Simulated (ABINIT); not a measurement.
## Single-point calculation of CoSi2

System: CoSi2 (Fm-3m, 3 atoms in the cell).
Method: Kohn-Sham DFT of a periodic cell, PBEsol, JTH PAW PBE v2.0, spin-polarised (ABINIT 10.8.3).

The structure derives from an entry of the Crystallography Open Database.

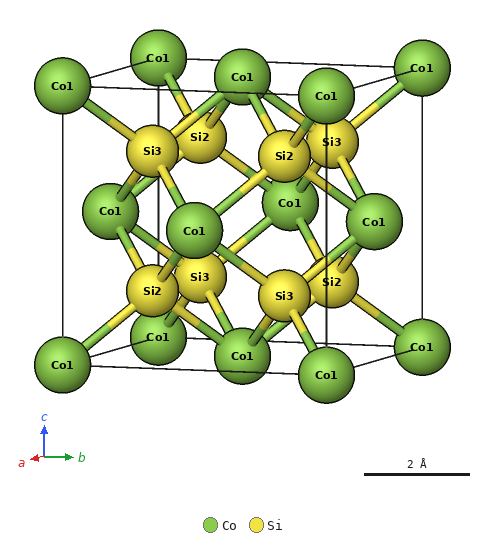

**Figure 1.** The structure as given in the input (ball-and-stick view of the cell 4 times as large as that of the calculation, set on its symmetry axes, seen slightly off an axis; atoms are numbered from 1 in the order of the input). An atom can appear more than once, as a periodic image. Near neighbours in the periodic cell (some may lie outside the picture): Co has 8 Si at 2.32 Å; Si has 4 Co at 2.32 Å.

Input file:
```
pp_dirpath "./"
pseudos "Co.GGA_PBE-JTH.xml, Si.GGA_PBE-JTH.xml"

acell 7.1568915705 7.1568915705 7.1568915705
rprim
     0.0000000000     0.7071067812     0.7071067812
     0.7071067812     0.0000000000     0.7071067812
     0.7071067812     0.7071067812     0.0000000000
ntypat 2
znucl 27 14
natom 3
typat 1 2 2
xred
     0.0000000000     0.0000000000     0.0000000000
     0.7500000000     0.7500000000     0.7500000000
     0.2500000000     0.2500000000     0.2500000000

ecut 26.0
pawecutdg 48.0
pawxcdev 0

kptopt 1
ngkpt 9 9 9
nshiftk 1
shiftk 0.0 0.0 0.0

ixc -116133

nband 17
occopt 3
tsmear 0.05 eV

nsppol 2
spinat
     0.0000000000     0.0000000000     5.0000000000
     0.0000000000     0.0000000000     0.0000000000
     0.0000000000     0.0000000000     0.0000000000

nstep 100
tolvrs 1.0e-9

iomode 3
prtwf 0
prtden 0
prteig 0
prtebands 0
```

Hardware: 1 thread of Arm Neoverse V2, 24 GiB of memory available, shared host.

Run as:
```bash
abinit run.abi > log 2>&1
```

What the program printed:
```
.Version 10.8.3 of ABINIT
 Symmetries : space group Fm -3 m (#225); Bravais cF (face-center cubic)
================================================================================
 Values of the parameters that define the memory need of the present run
     intxc =       0    ionmov =       0      iscf =      17    lmnmax =      18
     lnmax =       6     mgfft =      36  mpssoang =       3    mqgrid =    3001
     natom =       3  nloc_mem =       2    nspden =       2   nspinor =       1
    nsppol =       2      nsym =      48    n1xccc =       1    ntypat =       2
    occopt =       3   xclevel =       2
       mpw =        1655          nfft =       46656          nkpt =          35
 PAW method is used; the additional fine FFT grid is defined by:
   mgfftf=        48    nfftf =    110592
================================================================================
================================================================================

--------------------------------------------------------------------------------
------------- Echo of variables that govern the present computation ------------
--------------------------------------------------------------------------------
 -outvars: echo values of preprocessed input variables --------
            acell      7.1568915705E+00  7.1568915705E+00  7.1568915705E+00 Bohr
              amu      5.89332000E+01  2.80855000E+01
             ecut      2.60000000E+01 Hartree
              ixc     -116133
         kptrlatt        9    0    0      0    9    0      0    0    9
          kptrlen      6.44120241E+01
            natom           3
            nband          17
            ngfft          36      36      36
          ngfftdg          48      48      48
             nkpt          35
           nspden           2
           nsppol           2
            nstep         100
             nsym          48
           ntypat           2
           occopt           3
        pawecutdg      4.80000000E+01 Hartree
         pawxcdev           0
           prtden           0
        prtebands           0
           prteig           0
            prtwf           0
            rprim      0.0000000000E+00  7.0710678120E-01  7.0710678120E-01
                       7.0710678120E-01  0.0000000000E+00  7.0710678120E-01
                       7.0710678120E-01  7.0710678120E-01  0.0000000000E+00
          spgroup         225
           spinat      0.0000000000E+00  0.0000000000E+00  5.0000000000E+00
                       0.0000000000E+00  0.0000000000E+00  0.0000000000E+00
                       0.0000000000E+00  0.0000000000E+00  0.0000000000E+00
           tolvrs      1.00000000E-09
           tsmear      1.83746611E-03 Hartree
            typat      1  2  2
           useylm           1
           xangst      0.0000000000E+00  0.0000000000E+00  0.0000000000E+00
                       4.0169999973E+00  4.0169999973E+00  4.0169999973E+00
                       1.3389999991E+00  1.3389999991E+00  1.3389999991E+00
            xcart      0.0000000000E+00  0.0000000000E+00  0.0000000000E+00
                       7.5910298427E+00  7.5910298427E+00  7.5910298427E+00
                       2.5303432809E+00  2.5303432809E+00  2.5303432809E+00
             xred      0.0000000000E+00  0.0000000000E+00  0.0000000000E+00
                       7.5000000000E-01  7.5000000000E-01  7.5000000000E-01
                       2.5000000000E-01  2.5000000000E-01  2.5000000000E-01
            znucl       27.00000   14.00000

================================================================================

 chkinp: Checking input parameters for consistency.

================================================================================
== DATASET  1 ==================================================================

--- !DatasetInfo
iteration_state: {dtset: 1, }
dimensions: {natom: 3, nkpt: 35, mband: 17, nsppol: 2, nspinor: 1, nspden: 2, mpw: 1655, }
cutoff_energies: {ecut:  26.0, pawecutdg:  48.0, }
electrons: {nelect:   2.50000000E+01, charge:   0.00000000E+00, occopt:   3.00000000E+00, tsmear:   1.83746611E-03, }
meta: {optdriver: 0, ionmov: 0, optcell: 0, iscf: 17, paral_kgb: 0, }
...

 Real(R)+Recip(G) space primitive vectors, cartesian coordinates (Bohr,Bohr^-1):
 R(1)=  0.0000000  5.0606866  5.0606866  G(1)= -0.0988008  0.0988008  0.0988008
 R(2)=  5.0606866  0.0000000  5.0606866  G(2)=  0.0988008 -0.0988008  0.0988008
 R(3)=  5.0606866  5.0606866  0.0000000  G(3)=  0.0988008  0.0988008 -0.0988008
 Unit cell volume ucvol=  2.5921392E+02 bohr^3
 Angles (23,13,12)=  6.00000000E+01  6.00000000E+01  6.00000000E+01 degrees

 Coarse grid specifications (used for wave-functions):

 getcut: wavevector=  0.0000  0.0000  0.0000  ngfft=  36  36  36
         ecut(hartree)=     26.000   => boxcut(ratio)=   2.19142

 Fine grid specifications (used for densities):

 getcut: wavevector=  0.0000  0.0000  0.0000  ngfft=  48  48  48
         ecut(hartree)=     48.000   => boxcut(ratio)=   2.15046

--- Pseudopotential description ------------------------------------------------
- pspini: atom type   1  psp file is ./Co.GGA_PBE-JTH.xml
 Pseudopotential format is: paw10
 basis_size (lnmax)=  6 (lmn_size= 18), orbitals=   0   0   1   1   2   2
 Spheres core radius: rc_sph= 2.10903434
 Shapefunction is SIN type: shapef(r)=[sin(pi*r/rshp)/(pi*r/rshp)]**2
 Radius for shape functions =  1.60384542
 Compensation charge density is not taken into account in XC energy/potential

- pspini: atom type   2  psp file is ./Si.GGA_PBE-JTH.xml
 Pseudopotential format is: paw10
 basis_size (lnmax)=  4 (lmn_size=  8), orbitals=   0   0   1   1
 Spheres core radius: rc_sph= 1.90944987
 Shapefunction is BESSEL type: shapef(r,l)=aa(1,l)*jl(q(1,l)*r)+aa(2,l)*jl(q(2,l)*r)
 Radius for shape functions =  1.60149249
 Compensation charge density is not taken into account in XC energy/potential

   6.14627031E+02                                ecore*ucvol(ha*bohr**3)
--------------------------------------------------------------------------------

================================================================================

--- !BeginCycle
iteration_state: {dtset: 1, }
solver: {iscf: 17, nstep: 100, nline: 4, wfoptalg: 10, }
tolerances: {tolvrs: 1.00E-09, }
...

     iter   Etot(hartree)      deltaE(h)  residm     nres2   difmagsph maxmagsph
 ETOT  1  -149.26263371344    -1.493E+02 1.541E+01 1.068E+03 2.659E+00 2.659E+00
 ETOT  2  -157.34833544503    -8.086E+00 6.465E-01 1.939E+03 2.490E+00 1.689E-01
 ETOT  3  -154.45830616837     2.890E+00 6.663E-01 3.828E+02 5.601E-02 2.249E-01
 ETOT  4  -154.19371149442     2.646E-01 1.090E+00 5.576E+02 6.953E-01 9.202E-01
 ETOT  5  -154.42407417131    -2.304E-01 6.793E-01 3.949E+02 8.124E-01 1.078E-01
 ETOT  6  -154.44119645655    -1.712E-02 5.081E-01 3.061E+02 3.628E-01 4.706E-01
 ETOT  7  -154.41304289770     2.815E-02 4.050E-01 2.501E+02 4.390E-01 3.164E-02
 ETOT  8  -154.35618956914     5.685E-02 3.055E-01 4.521E+01 1.355E-02 4.519E-02
 ETOT  9  -154.37811157176    -2.192E-02 1.517E-01 7.314E+01 4.395E-03 4.080E-02
 ETOT 10  -154.37976625079    -1.655E-03 5.782E-02 6.979E+01 2.052E-03 3.875E-02
 ETOT 11  -154.33225609960     4.751E-02 2.021E-02 7.588E+00 2.459E-02 6.334E-02
 ETOT 12  -154.34069098613    -8.435E-03 1.080E-02 6.988E-01 3.409E-02 9.743E-02
 ETOT 13  -154.34219953191    -1.509E-03 3.949E-03 1.617E+00 2.772E-02 6.970E-02
 ETOT 14  -154.34374190817    -1.542E-03 3.285E-03 2.673E+00 3.460E-02 3.510E-02
 ETOT 15  -154.34737653389    -3.635E-03 4.487E-03 7.096E+00 2.586E-02 9.239E-03
 ETOT 16  -154.34961429287    -2.238E-03 2.138E-03 8.651E+00 3.067E-03 7.733E-03
 ETOT 17  -154.34203594792     7.578E-03 1.466E-03 2.825E-01 5.361E-02 5.978E-02
 ETOT 18  -154.34231461141    -2.787E-04 1.371E-03 4.942E-02 3.060E-02 2.917E-02
 ETOT 19  -154.34237840307    -6.379E-05 6.207E-04 1.596E-02 1.260E-02 1.657E-02
 ETOT 20  -154.34243454155    -5.614E-05 3.798E-04 6.468E-03 1.403E-02 2.547E-03
 ETOT 21  -154.34245788750    -2.335E-05 2.513E-04 4.870E-03 1.257E-03 1.290E-03
 ETOT 22  -154.34246456905    -6.682E-06 1.250E-04 1.967E-04 3.344E-04 9.553E-04
 ETOT 23  -154.34247307117    -8.502E-06 7.071E-05 7.803E-05 8.464E-04 1.088E-04
 ETOT 24  -154.34247722214    -4.151E-06 9.238E-05 7.692E-06 2.807E-04 1.719E-04
 ETOT 25  -154.34247966481    -2.443E-06 1.038E-04 1.139E-05 1.236E-04 4.825E-05
 ETOT 26  -154.34248125674    -1.592E-06 6.009E-05 4.238E-06 7.214E-05 2.443E-05
 ETOT 27  -154.34248229953    -1.043E-06 6.364E-05 8.789E-07 4.594E-05 2.152E-05
 ETOT 28  -154.34248301761    -7.181E-07 4.254E-05 9.295E-07 3.075E-05 1.774E-05
 ETOT 29  -154.34248352311    -5.055E-07 5.666E-05 5.208E-08 2.112E-05 9.769E-06
 ETOT 30  -154.34248388940    -3.663E-07 3.319E-05 8.959E-07 1.432E-05 8.153E-06
 ETOT 31  -154.34248415978    -2.704E-07 3.855E-05 1.899E-07 1.015E-05 5.595E-06
 ETOT 32  -154.34248436335    -2.036E-07 2.718E-05 1.938E-06 8.871E-06 7.131E-06
 ETOT 33  -154.34248451554    -1.522E-07 2.648E-05 1.508E-07 2.618E-06 4.676E-06
 ETOT 34  -154.34248463269    -1.172E-07 2.323E-05 5.060E-07 3.226E-06 6.997E-06
 ETOT 35  -154.34248472169    -8.900E-08 1.845E-05 4.660E-08 1.397E-06 7.015E-06
 ETOT 36  -154.34248479011    -6.842E-08 2.067E-05 1.326E-07 1.444E-06 6.499E-06
 ETOT 37  -154.34248484266    -5.255E-08 1.316E-05 5.362E-08 8.886E-07 6.228E-06
 ETOT 38  -154.34248488344    -4.078E-08 1.874E-05 1.124E-07 1.914E-06 4.314E-06
 ETOT 39  -154.34248491476    -3.132E-08 9.724E-06 5.511E-07 6.923E-06 1.124E-05
 ETOT 40  -154.34248493897    -2.421E-08 1.716E-05 2.055E-07 6.087E-06 5.149E-06
 ETOT 41  -154.34248495816    -1.919E-08 7.813E-06 9.721E-08 1.975E-06 3.174E-06
 ETOT 42  -154.34248497301    -1.486E-08 1.604E-05 1.666E-07 6.816E-06 3.641E-06
 ETOT 43  -154.34248498506    -1.204E-08 7.382E-06 3.481E-07 1.613E-06 5.254E-06
 ETOT 44  -154.34248499459    -9.529E-09 1.496E-05 4.992E-07 1.998E-06 7.252E-06
 ETOT 45  -154.34248500180    -7.217E-09 7.065E-06 1.630E-07 2.600E-06 4.652E-06
 ETOT 46  -154.34248500763    -5.827E-09 1.358E-05 4.873E-09 1.171E-06 3.480E-06
 ETOT 47  -154.34248501230    -4.670E-09 6.918E-06 1.145E-08 1.162E-07 3.476E-06
 ETOT 48  -154.34248501601    -3.711E-09 1.225E-05 6.000E-09 2.146E-07 3.261E-06
 ETOT 49  -154.34248501896    -2.948E-09 6.626E-06 9.323E-09 7.895E-07 2.472E-06
 ETOT 50  -154.34248502130    -2.346E-09 1.113E-05 4.722E-09 1.105E-06 1.367E-06
 ETOT 51  -154.34248502318    -1.874E-09 6.309E-06 6.372E-09 2.965E-07 1.070E-06
 ETOT 52  -154.34248502467    -1.496E-09 1.009E-05 1.967E-09 5.847E-08 1.129E-06
 ETOT 53  -154.34248502588    -1.202E-09 5.999E-06 1.878E-09 7.969E-07 3.319E-07
 ETOT 54  -154.34248502683    -9.586E-10 9.172E-06 5.763E-10 2.878E-07 4.404E-08

 At SCF step   54       nres2   =  5.76E-10 < tolvrs=  1.00E-09 =>converged.

 Cartesian components of stress tensor (hartree/bohr^3)
  sigma(1 1)=  1.41715545E-04  sigma(3 2)=  0.00000000E+00
  sigma(2 2)=  1.41715545E-04  sigma(3 1)=  0.00000000E+00
  sigma(3 3)=  1.41715545E-04  sigma(2 1)=  0.00000000E+00

--- !ResultsGS
iteration_state: {dtset: 1, }
comment   : Summary of ground state results
lattice_vectors:
- [  0.0000000,   5.0606866,   5.0606866, ]
- [  5.0606866,   0.0000000,   5.0606866, ]
- [  5.0606866,   5.0606866,   0.0000000, ]
lattice_lengths: [   7.15689,    7.15689,    7.15689, ]
lattice_angles: [ 60.000,  60.000,  60.000, ] # degrees, (23, 13, 12)
lattice_volume:   2.5921392E+02
convergence: {deltae: -9.586E-10, res2:  5.763E-10, residm:  9.172E-06, diffor: null, }
etotal    :  -1.54342485E+02
entropy   :   0.00000000E+00
fermie    :   3.86357078E-01
cartesian_stress_tensor: # hartree/bohr^3
- [  1.41715545E-04,   0.00000000E+00,   0.00000000E+00, ]
- [  0.00000000E+00,   1.41715545E-04,   0.00000000E+00, ]
- [  0.00000000E+00,   0.00000000E+00,   1.41715545E-04, ]
pressure_GPa:  -4.1694E+00
xred      :
- [  0.0000E+00,   0.0000E+00,   0.0000E+00, Co]
- [  7.5000E-01,   7.5000E-01,   7.5000E-01, Si]
- [  2.5000E-01,   2.5000E-01,   2.5000E-01, Si]
cartesian_forces: # hartree/bohr
- [  4.15680571E-31,  -1.38560190E-31,   4.15680571E-31, ]
- [ -8.31361142E-31,   4.84960666E-31,   4.15680571E-31, ]
- [  4.15680571E-31,  -3.46400476E-31,  -8.31361142E-31, ]
force_length_stats: {min:   6.03969868E-31, max:   1.04839808E-30, mean:   8.81435985E-31, }
...

 Integrated electronic and magnetization densities in atomic spheres:
 ------------------------------------------------------------------------------------------------------------
 Radius=ratsph(iatom), smearing ratsm=  0.0000. Diff(up-dn)=approximate z local magnetic moment.
    Atom    Radius    up_density   dn_density  Total(up+dn)  Diff(up-dn)
    1 Co   2.10903     7.953299     7.953299     15.906598    -0.000000
    2 Si   1.90945     0.764671     0.764671      1.529342    -0.000000
    3 Si   1.90945     0.764671     0.764671      1.529342    -0.000000
 ------------------------------------------------------------------------------------------------------------
  Sum:                 9.482641     9.482641     18.965282    -0.000000
 Total magnetization (from the atomic spheres):               -0.000000
 Total magnetization (exact up - dn):                         -0.000000

================================================================================

 ----iterations are completed or convergence reached----

 Mean square residual over all n,k,spin=   19.090E-09; max=  91.717E-07
 reduced coordinates (array xred) for    3 atoms
       0.000000000000      0.000000000000      0.000000000000
       0.750000000000      0.750000000000      0.750000000000
       0.250000000000      0.250000000000      0.250000000000
 rms dE/dt=  4.1484E-30; max dE/dt=  7.3627E-30; dE/dt below (all hartree)
    1       0.000000000000      0.000000000000      0.000000000000
    2      -0.000000000000      0.000000000000      0.000000000000
    3       0.000000000000      0.000000000000      0.000000000000

 cartesian coordinates (angstrom) at end:
    1      0.00000000000000     0.00000000000000     0.00000000000000
    2      4.01699999732709     4.01699999732709     4.01699999732709
    3      1.33899999910903     1.33899999910903     1.33899999910903

 cartesian forces (hartree/bohr) at end:
    1      0.00000000000000    -0.00000000000000     0.00000000000000
    2     -0.00000000000000     0.00000000000000     0.00000000000000
    3      0.00000000000000    -0.00000000000000    -0.00000000000000
 frms,max,avg= 5.2152161E-31 8.3136114E-31   0.000E+00  0.000E+00  0.000E+00 h/b

 cartesian forces (eV/Angstrom) at end:
    1      0.00000000000000    -0.00000000000000     0.00000000000000
    2     -0.00000000000000     0.00000000000000     0.00000000000000
    3      0.00000000000000    -0.00000000000000    -0.00000000000000
 frms,max,avg= 2.6817719E-29 4.2750309E-29   0.000E+00  0.000E+00  0.000E+00 e/A
 length scales=  7.156891570500  7.156891570500  7.156891570500 bohr
              =  3.787263917443  3.787263917443  3.787263917443 angstroms
 Fermi (or HOMO) energy (hartree) =   0.38636   Average Vxc (hartree)=  -0.43186
 Magnetization (Bohr magneton)=  1.12779015E-07
 Total spin up =  1.24999999E+01   Total spin down =  1.25000001E+01
 Eigenvalues (hartree) for nkpt=  35  k points, SPIN UP:
 kpt#   1, nband= 17, wtk=  0.00137, kpt=  0.0000  0.0000  0.0000 (reduced coord)
  -3.08393   -1.74092   -1.74092   -1.74092   -0.09576    0.23714    0.23714    0.23714
   0.31780    0.31780    0.41513    0.51359    0.51359    0.51359    0.51472    0.51472
   0.51472
      occupation numbers for kpt#   1
   1.00000    1.00000    1.00000    1.00000    1.00000    1.00000    1.00000    1.00000
   1.00000    1.00000    0.00000    0.00000    0.00000    0.00000    0.00000    0.00000
   0.00000
 prteigrs : prtvol=0 or 1, do not print more k-points.

 Eigenvalues (hartree) for nkpt=  35  k points, SPIN DOWN:
 kpt#   1, nband= 17, wtk=  0.00137, kpt=  0.0000  0.0000  0.0000 (reduced coord)
  -3.08393   -1.74092   -1.74092   -1.74092   -0.09576    0.23714    0.23714    0.23714
   0.31780    0.31780    0.41513    0.51359    0.51359    0.51359    0.51472    0.51472
   0.51472
      occupation numbers for kpt#   1
   1.00000    1.00000    1.00000    1.00000    1.00000    1.00000    1.00000    1.00000
   1.00000    1.00000    0.00000    0.00000    0.00000    0.00000    0.00000    0.00000
   0.00000
 prteigrs : prtvol=0 or 1, do not print more k-points.

--- !EnergyTerms
iteration_state     : {dtset: 1, }
comment             : Components of total free energy in Hartree
kinetic             :  1.52306405445853E+01
hartree             :  5.58753332647407E+01
xc                  : -8.05413040670387E+00
Ewald energy        : -8.52028050387277E+01
psp_core            :  2.37111895042665E+00
local_psp           : -1.63614746126268E+02
PAW spherical_terms :  2.90524754136244E+01
internal            : -1.54342113398323E+02
'-kT*entropy'       : -3.73880531575503E-04
total_energy        : -1.54342487278855E+02
total_energy_eV     : -4.19987303551032E+03
...

--- !EnergyTermsDC
iteration_state     : {dtset: 1, }
comment             : '"Double-counting" decomposition of free energy'
band_energy         : -1.25408561656403E+01
Ewald energy        : -8.52028050387277E+01
psp_core            :  2.37111895042665E+00
xc_dc               : -5.61571552806222E+01
PAW spherical_terms : -2.81241361173961E+00
internal            : -1.54342111146303E+02
'-kT*entropy'       : -3.73880531575503E-04
total_energy_dc     : -1.54342485026835E+02
total_energy_dc_eV  : -4.19987297422974E+03
...

--- !EnergyTermsWithPAWCore
iteration_state     : {dtset: 1, }
comment             : 'Components of total free energy, including PAW core contributions'
Total energy        : -1.97131363790038E+03
Total energy DC     : -1.97131363564836E+03
Total energy (eV)   : -5.36421768128772E+04
Total energy DC (eV): -5.36421767515966E+04
...

 Cartesian components of stress tensor (hartree/bohr^3)
  sigma(1 1)=  1.41715545E-04  sigma(3 2)=  0.00000000E+00
  sigma(2 2)=  1.41715545E-04  sigma(3 1)=  0.00000000E+00
  sigma(3 3)=  1.41715545E-04  sigma(2 1)=  0.00000000E+00

-Cartesian components of stress tensor (GPa)         [Pressure= -4.1694E+00 GPa]
- sigma(1 1)=  4.16941529E+00  sigma(3 2)=  0.00000000E+00
- sigma(2 2)=  4.16941529E+00  sigma(3 1)=  0.00000000E+00
- sigma(3 3)=  4.16941529E+00  sigma(2 1)=  0.00000000E+00

== END DATASET(S) ==============================================================
================================================================================

 -outvars: echo values of variables after computation  --------
            acell      7.1568915705E+00  7.1568915705E+00  7.1568915705E+00 Bohr
           etotal     -1.5434248503E+02
            fcart      4.1568057118E-31 -1.3856019039E-31  4.1568057118E-31
                      -8.3136114236E-31  4.8496066638E-31  4.1568057118E-31
                       4.1568057118E-31 -3.4640047599E-31 -8.3136114236E-31
            rprim      0.0000000000E+00  7.0710678120E-01  7.0710678120E-01
                       7.0710678120E-01  0.0000000000E+00  7.0710678120E-01
                       7.0710678120E-01  7.0710678120E-01  0.0000000000E+00
           strten      1.4171554519E-04  1.4171554519E-04  1.4171554519E-04
                       0.0000000000E+00  0.0000000000E+00  0.0000000000E+00
           xangst      0.0000000000E+00  0.0000000000E+00  0.0000000000E+00
                       4.0169999973E+00  4.0169999973E+00  4.0169999973E+00
                       1.3389999991E+00  1.3389999991E+00  1.3389999991E+00
             xred      0.0000000000E+00  0.0000000000E+00  0.0000000000E+00
                       7.5000000000E-01  7.5000000000E-01  7.5000000000E-01
                       2.5000000000E-01  2.5000000000E-01  2.5000000000E-01
 Calculation completed.
```

Key numbers:

- outcome: converged
- space group (tolerance 0.01 Å): Fm-3m (225)
- electrons treated: 25
- free energy: −4199.8730 eV
- Fermi energy: 10.513 eV
- gap on the k-point mesh: none (metallic)
- net moment of the cell: 0.00 μB
- pressure: −4.17 GPa
- largest force (length of the vector): under 0.001 eV/Å
- wall time: 6.2 min
- peak memory: 0.19 GiB
